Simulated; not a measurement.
# Mg_i (6-fold void) (+1) in a 54-atom cell of MgS (F-43m), part 2 of 2

How does the lattice of MgS (F-43m) respond to Mg_i (6-fold void) at charge +1, and which states lie at the filling edge? The model is a cell of 54 host atoms with 1 Mg put in.

Plane-wave PAW DFT, r2SCAN; relaxation and single points of a defect supercell at fixed charge in a uniform background.

So far: The starting structure; Relaxing the atoms, r2SCAN.

## 2. Relaxing the atoms, r2SCAN (continued)

Level of this step: plane-wave PAW DFT, r2SCAN; relaxation of all atoms of a defect supercell at fixed charge in a uniform background; PAW set soft_1.

Step by step:

| step | energy less that of the first step (eV) | largest force component (eV/Å) |
| --- | --- | --- |
| 1 | 0.0000 | 3.9038 |
| 2 | -1.9831 | 1.6223 |
| 3 | -2.4855 | 0.1368 |
| 4 | -2.4226 | 0.2675 |
| 5 | -2.5158 | 0.1047 |
| 6 | -2.5354 | 0.1585 |
| 7 | -2.5811 | 0.2578 |
| 8 | -2.6802 | 0.3725 |
| 9 | -2.8233 | 0.4000 |
| 10 | -2.9627 | 0.2448 |
| 11 | -3.0753 | 0.2245 |
| 12 | -3.0071 | 0.4457 |
| 13 | -3.1167 | 0.0646 |
| 14 | -3.0934 | 0.2126 |
| 15 | -3.1258 | 0.0358 |
| 16 | -3.1289 | 0.0252 |
| 17 | -3.1297 | 0.0081 |

Relaxation steps 4, 12, 14 were tried and not accepted.

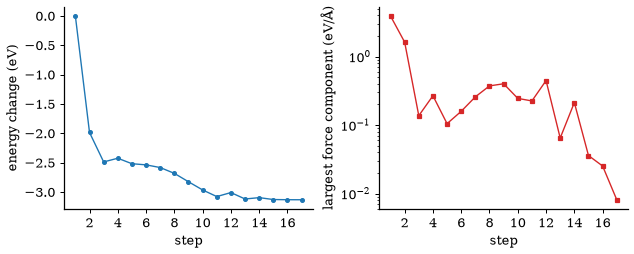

Energy and largest force along the relaxation.

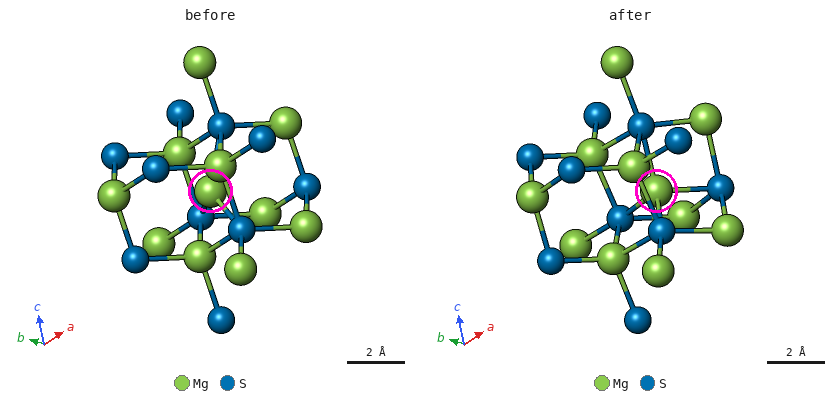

Before and after: the atoms that start within 5 Å of the centre. Mg55, which moves most, is ringed if it is among them.

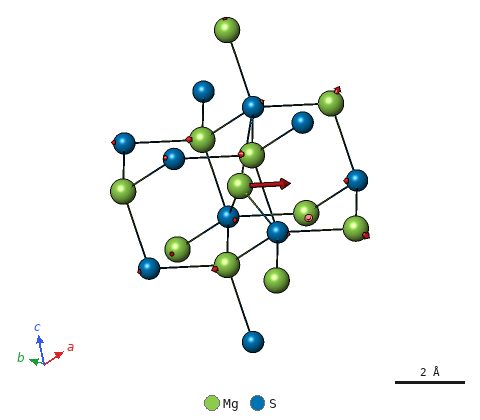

Displacements in the relaxation from the typed sites near the centre, exaggerated, the mean shift taken out; the longest in the cell stands for 1.09 Å.

The atoms that moved most (Å, from the sites as typed, ahead of the random displacement, the mean shift of all atoms taken out):

| atom | dx | dy | dz | length |
| --- | --- | --- | --- | --- |
| Mg55 | -0.622 | 0.631 | 0.631 | 1.087 |
| Mg7 | 0.018 | -0.020 | 0.216 | 0.217 |
| Mg3 | 0.018 | 0.216 | -0.020 | 0.217 |
| Mg1 | -0.209 | -0.016 | -0.016 | 0.211 |
| Mg45 | 0.119 | -0.097 | -0.097 | 0.181 |
| Mg39 | 0.077 | -0.076 | -0.135 | 0.173 |
| Mg43 | 0.078 | -0.135 | -0.075 | 0.173 |
| S2 | 0.084 | -0.078 | -0.078 | 0.139 |

The largest force component ends at 0.0081 eV/Å, within the tolerance of 0.02 eV/Å. The energy fell by 3.13 eV, counted from the randomly displaced start.

Neighbours of Mg55 at the end:

| atom | distance (Å) |
| --- | --- |
| S38 | 2.429 |
| S40 | 2.432 |
| S44 | 2.432 |
| S2 | 2.452 |
| Mg45 | 2.865 |
| Mg43 | 2.890 |
| Mg39 | 2.890 |
| Mg3 | 3.126 |
| Mg7 | 3.126 |
| Mg1 | 3.128 |

## 3. Levels and charges at this geometry

The relaxed structure is kept and the sampling changed to a 2×2×2 shifted mesh. This run also reports how far each state near the gap is spread, and the spin density at the nuclei.

The sampling is now a 2×2×2 shifted mesh.

qp1_M1.point/input.yaml reads:

```yaml
crystal:
  checkpoint: "../qp1_M1.relax.run"
  host: checkpoint
total_charge: 1
basis:
  ecutwfc: 500
  xc_grid: 2
hamiltonian:
  xc: r2scan
  pseudopotentials: { kind: paw, paw: { folder: soft_1 } }
kpoints:
  mp_grid: { grid: [2, 2, 2], shift: [0.5, 0.5, 0.5] }
magnetization:
  spin_polarized: true
  initial_magnetization: 1
  spin_locking: { lock_magnetization: hard }
scf:
  occupations: { method: fermi_dirac, width: 0.01 }
  max_iter: 100
output:
  forces: true
  eigenvalues: true
  charged_corrections:
    epsilon: 4.14
    static_epsilon: 6.73
    defect_position: [0.708333, 0.208333, 0.208333]
  eigenstates: { localisation: true }
  populations: true
  efg: {}
checkpoint:
  read: "../qp1_M1.relax.run"
  write: "../qp1_M1.point.run"
  compress: false
  write_wavefunctions: false
  write_every: 100000
```

On the command line:

```console
dft run input.yaml --threads 4 --pin off --max-ram 15073MiB --backend cpu --events-out ev --progress --plain --runs-dir out
```

Numbers of over 12 decimals in the logs are rounded to 6 here.

The program printed:

```text
[...]
crystal.checkpoint: the structure is that of <dir>, a `relax` run, at its step 17: its result, under r2scan at a charge of 1 e; 55 atoms read, 0 with a starting moment; crystal.structure_sha256 for this input is
[...]
Crystal: 55 atoms, lattice volume = 1226.153 Å³
Basis set: ecut = 500 eV, 30923 PW (Γ), exchange–correlation on 180×180×180 points (8 copies of the dense FFT grid, shifted against one another)
Bands: 276, of which v1, the nominal top of the filled ones, is band 221 counted from 1 (220 counted from 0)
Symmetry: 1 space group operations
[...]
k-points: 4 of 8 (time reversal used)
[...]
Stability of the state it starts from, as read at its close in the collinear treatment: not read, because the mixer in use, unlike msr1, does not test its closes by its own steps (another_mixer); its run was given moments
Starting moments: Σ|m| = 1 μB on 55 of 55 sites; this step starts from the density that it was given
[...]
SCF iter  11: F=-78488.309884 eV  HF=-78488.309884 eV  |F-HF|=2.47e-9  |Δ(HF+E_count)|=   2.33e-8  Δρ=2.97e-7 (↑2.82e-7 ↓2.97e-7)  dr2=3.57e-9  dr2_τ=6.09e-11  dr2_m=6.28e-11  M=1.000 μB ∫|m|=1.093 μB  ethr=5.89e-12  ⟨swp⟩=3.6  Hψ=5056  notcnv=0
SCF 1 converged in 11 iterations: F = -78488.309884 eV  dr2 = 3.57e-9
[...]
this state was not tested for a lower state beside it, because the mixer in use, unlike msr1, does not test its closes by its own steps (another_mixer; see scf.mixing.algorithm and scf.lower_state_search)
SCF converged after 11 iterations
Magnetization: 1.0000 μB (221.0000 up, 220.0000 down)
Absolute magnetization: 1.0881 μB (∫|ρ↑−ρ↓|, with the PAW one-centre terms)
[...]
Per-site moments (μB) at R_I (Å): [(0.00291666, 0.983000), (-0.000333075, 1.011599), (0.00294901, 0.982796), [... 52 left out ...]
Free energy (F): -78488.309884 eV
[...]
Internal energy: -78488.309884 eV  (E = F + TS)
E sigma→0 (E₀):  -78488.309884 eV
Fermi energy:    7.048952 (↑ 7.092156, ↓ 5.130388) eV
[...]
--- Forces (eV/Å), atoms counted from 1 ---
  atom   1  Mg     0.01025158     0.00301573     0.00401220
  atom   2  S     -0.02270042     0.02199840     0.02154944
  [... 19 atoms left out ...]
  atom  22  S     -0.00840898    -0.00818927    -0.02122829
  [... 4 atoms left out ...]
  atom  27  Mg    -0.01213623     0.01300744     0.01320864
  [... 10 atoms left out ...]
  atom  38  S     -0.02746764    -0.02184306    -0.01740603
  atom  39  Mg     0.01147827    -0.01598755     0.01084629
  atom  40  S      0.02344248     0.00964329     0.02672881
  [... 2 atoms left out ...]
  atom  43  Mg     0.01047312     0.01131800    -0.01748796
  atom  44  S      0.02893125     0.03097846     0.00939132
  atom  45  Mg     0.00857048    -0.00308527    -0.00217817
  [... 9 atoms left out ...]
  atom  55  Mg    -0.01092220    -0.01541468    -0.01461469
  max |Σ_I F_I| component: 2.30e-2 eV/Å
--- PAW observables at the nuclei: V_zz in 10²¹ V/m², potentials from the cell's mean, atoms counted from 1 ---
  [... 2 lines on atoms farther from the defect left out ...]
  atom   2  S  V_zz =    +2.109495   η = 0.0045   by run symmetry: allowed
            electrostatic potential = -1629.727369 V   contact ρ = 19864.506879 e/Å³   contact ρ_s (e/Å³): all electrons +0.034784, valence +0.034330
  [... 38 lines on atoms farther from the defect left out ...]
  atom  22  S  V_zz =    -0.522879   η = 0.5775   by run symmetry: allowed
[...]
atom  27  Mg V_zz =    +0.278483   η = 0.0537   by run symmetry: allowed
[...]
atom  38  S  V_zz =    +2.086297   η = 0.2119   by run symmetry: allowed
[...]
atom  39  Mg V_zz =    +1.522049   η = 0.8010   by run symmetry: allowed
[...]
atom  40  S  V_zz =    +2.137363   η = 0.1693   by run symmetry: allowed
[...]
atom  43  Mg V_zz =    +1.523230   η = 0.8006   by run symmetry: allowed
[...]
atom  44  S  V_zz =    +2.138597   η = 0.1683   by run symmetry: allowed
[...]
atom  45  Mg V_zz =    +1.584261   η = 0.7187   by run symmetry: allowed
[...]
atom  55  Mg V_zz =    -0.868975   η = 0.0285   by run symmetry: allowed
[...]
--- Charged-cell corrections in eV (Makov–Payne, q = +1.000 e, ε = 4.140 of the electrons, 6.730 with the ions) ---
[...]
E_corr1          = +0.469295  (monopole, q²α_M/2εL)
  F Makov-Payne    = n/a  (the rows are of the electrons' constant alone; dft place-levels tells what screens the charge)
[...]
--- Band table (eV; the first three rows and the last of 8) ---
[...]
[... further k-points left out ...]
--- Löwdin populations: 55 sites ---
  site symbol       q [e]    m [muB]
     0     Mg      8.5654     0.0023
     1      S      7.3026     0.0037
  [... 19 atoms left out ...]
    21      S      7.3093     0.0070
  [... 4 atoms left out ...]
    26     Mg      8.5649     0.0118
  [... 10 atoms left out ...]
    37      S      7.2794     0.0258
    38     Mg      8.5904     0.0281
    39      S      7.2782     0.0273
  [... 2 atoms left out ...]
    42     Mg      8.5904     0.0281
    43      S      7.2782     0.0273
    44     Mg      8.5976     0.0357
  [... 9 atoms left out ...]
    54     Mg      8.6459     0.0907
  spilling = 0.008579 (of n_electrons = 441.000000)
```

Wall time 7.8 min (4 threads of Arm Neoverse V1, shared host); peak memory 8.4 GiB.

Under r2SCAN at a 2×2×2 shifted mesh the largest force component on this structure is 0.03 eV/Å.

From eigenstates.tsv, first k-point; energies on the run's zero. The participation number counts the atoms that a state is spread over, of 55; bands count from 0.

| spin | band | energy (eV) | occupation | participation | largest share on | share |
| --- | --- | --- | --- | --- | --- | --- |
| down | 214 | 2.736 | 1.00 | 26.2 | S10 | 0.07 |
| down | 215 | 2.739 | 1.00 | 22.5 | S10 | 0.13 |
| down | 216 | 2.796 | 1.00 | 31.4 | S36 | 0.06 |
| down | 217 | 2.803 | 1.00 | 29.9 | S10 | 0.06 |
| down | 218 | 2.952 | 1.00 | 27.0 | S30 | 0.07 |
| down | 219 | 2.965 | 1.00 | 25.9 | S10 | 0.07 |
| down | 220 | 7.293 | 0.00 | 44.6 | Mg55 | 0.05 |
| down | 221 | 7.743 | 0.00 | 42.7 | Mg55 | 0.06 |
| down | 222 | 7.772 | 0.00 | 41.9 | Mg55 | 0.05 |
| down | 223 | 7.783 | 0.00 | 40.6 | Mg55 | 0.06 |
| down | 224 | 8.143 | 0.00 | 37.5 | Mg55 | 0.07 |
| up | 215 | 2.734 | 1.00 | 22.1 | S10 | 0.13 |
| up | 216 | 2.790 | 1.00 | 31.2 | S36 | 0.06 |
| up | 217 | 2.797 | 1.00 | 29.5 | S10 | 0.06 |
| up | 218 | 2.947 | 1.00 | 26.8 | S30 | 0.07 |
| up | 219 | 2.960 | 1.00 | 25.6 | S10 | 0.07 |
| up | 220 | 6.703 | 1.00 | 14.9 | Mg55 | 0.16 |
| up | 221 | 7.380 | 0.00 | 41.3 | Mg19 | 0.06 |
| up | 222 | 7.757 | 0.00 | 42.5 | Mg55 | 0.05 |
| up | 223 | 7.761 | 0.00 | 39.8 | Mg55 | 0.06 |
| up | 224 | 8.001 | 0.00 | 46.5 | Mg19 | 0.05 |
| up | 225 | 8.131 | 0.00 | 37.3 | Mg55 | 0.07 |

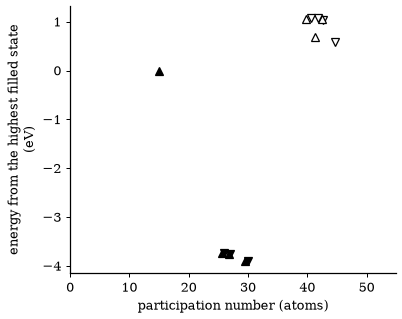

States next to the filling edge at the first k-point: energy against spread. Filled marks are occupied, open marks empty; triangles up and down are the spins.

Under r2SCAN at the first k-point of a 2×2×2 shifted mesh, the highest filled state is spin up, spread over 15 of 55 atoms, and the lowest empty one, 0.59 eV above it, is spin down, spread over 45 of 55 atoms.

Valence electrons by atom (Löwdin), nearest atoms first, with the excess over far atoms of the same element, which can also hold differences between inequivalent host sites (the log counts sites from 0):

| atom | distance from the centre (Å) | electrons | excess |
| --- | --- | --- | --- |
| Mg55 | 1.09 | 8.646 | 0.084 |
| S38 | 2.40 | 7.279 | -0.033 |
| Mg45 | 2.40 | 8.598 | 0.035 |
| S40 | 2.41 | 7.278 | -0.034 |
| S44 | 2.41 | 7.278 | -0.034 |
| Mg39 | 2.43 | 8.590 | 0.028 |
| Mg43 | 2.43 | 8.590 | 0.028 |
| S2 | 3.54 | 7.303 | -0.010 |

The atoms' spheres hold 0.26 of the 1 μB, none over 0.04 μB.

Isotropic hyperfine couplings from the contact spin densities (Fermi contact term with core polarisation, no dipolar part), the largest:

| atom | isotope | distance from the centre (Å) | contact spin density (e/Å³) | A (MHz) |
| --- | --- | --- | --- | --- |
| S44 | 33S | 2.41 | 1.46 | 74.1 |
| S40 | 33S | 2.41 | 1.46 | 74.1 |
| S38 | 33S | 2.40 | 1.35 | 68.8 |
| Mg55 | 25Mg | 1.09 | 0.865 | -35.1 |
| S28 | 33S | 3.77 | 0.328 | 16.7 |
| S26 | 33S | 3.77 | 0.305 | 15.5 |
| S22 | 33S | 3.77 | 0.305 | 15.5 |
| Mg45 | 25Mg | 2.40 | 0.218 | -8.9 |
| S54 | 33S | 6.13 | 0.168 | 8.6 |
| S50 | 33S | 6.12 | 0.139 | 7.1 |

From the caveats of place-levels on the r2SCAN run of this state at a 2×2×2 shifted mesh, each cut to its opening words:

- charge +1 (1 μB): it parts from the run at its places by a charge that spreads by about 2.1 Å along one vector (1.7 Å or more is wide), by the spins about the atoms, where the [...]
- charge +1 (1 μB): flagged: stability check not made

## 4. Summary of results

- charge: +1
- total moment: 1.00 μB, locked in the input
- energy gained in the first finished relaxation of this state as set up: 3.13 eV, from the start as set up
- largest displacement from the places given at the start: 1.09 Å
- neighbours of Mg55: S 2.43, S 2.43, S 2.43, S 2.45, Mg 2.86, Mg 2.89, Mg 2.89 Å
- highest filled state at the first k-point: spin up, spread over 15 of 55 atoms
- lowest empty state at the first k-point: 0.59 eV above it, spin down, spread over 45 of 55 atoms

At charge +1 the cell relaxes by 3.13 eV from its start (a figure that depends in part on that start) in its first finished relaxation; after the last one (r2SCAN) atoms stand up to 1.09 Å from the places given at the start; at the first k-point the highest filled state is spread over 15 of 55 atoms and the lowest empty one lies 0.59 eV above it. place-levels (r2SCAN) holds charge +1 at 1 μB, and puts (+2/+1) at 3.48 eV and (+1/0) at 4.03 eV above the valence top, with a gap of 4.14 eV. The energy fell by 3.130 eV from the randomly displaced start; against the sites as typed, Mg55 ends farthest off, by 1.09 Å, once the mean shift is taken out. Mg55 ends 1.09 Å from where it was put, so the defect's name tells the start alone. Against a neutral run at the same places, place-levels reads the difference in charge as wide (2.08 Å where it is widest against the cell, wide from 1.70 Å); the carrier so read can be that of either run. Limits: r2SCAN makes the gap too small and tends to spread out bound carriers.

[Logs are printed without paths, hosts, clocks, repeated set-up lines and the standing remarks that a program may print on its own settings, such as how far it seeks lower states.]

[Hosts, paths, dates, database ids (printed as entryN), source tags and the programs' standing remarks are cut or masked in the printed files.]

[A defect's name tells the site on which it was built; relaxed atoms can leave that site.]

[For some hosts the program warned that the k-mesh of the response run may be too coarse for force constants and the static dielectric constant; such warnings are not shown here.]
